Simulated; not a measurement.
# MnCoP: which moments are parallel?

MnCoP in the orthorhombic space group Pnma. Collinear spins, PBEsol. Red arrows stand for moments up, blue ones for moments down; the arrows' direction in space is only a way to draw them. Other atoms are drawn small. Thin lines mark a cell that repeats in the calculation.

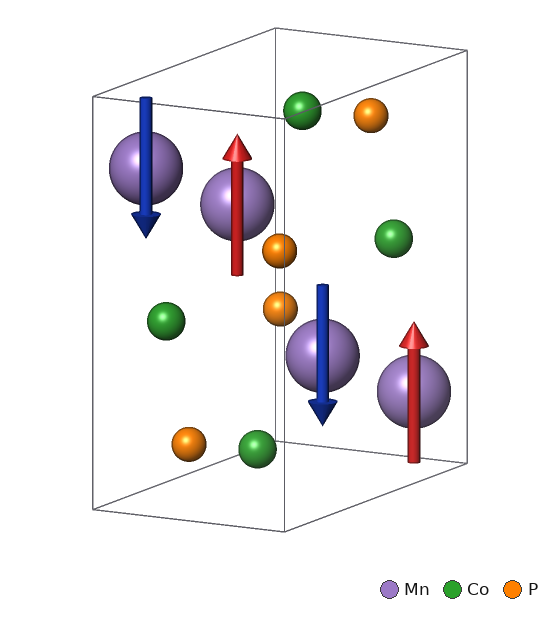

The Mn atoms carry 2.64 μB each, as the program attributes them to the atoms. Counted once each, as many moments point up as down, so the order is antiferromagnetic. Seen from any one Mn atom, both Mn at 2.84 Å are antiparallel; both Mn at 3.19 Å are antiparallel; both Mn at 3.49 Å are parallel. Whether this order is the lowest in energy takes runs of other orders to tell.

Run time: 5.9 min on 8 threads of Arm Neoverse N1, shared host (SCF, PBEsol, spin-polarised, MnCoP, 12 atoms, k-mesh 8×14×8, cutoff 420 eV).
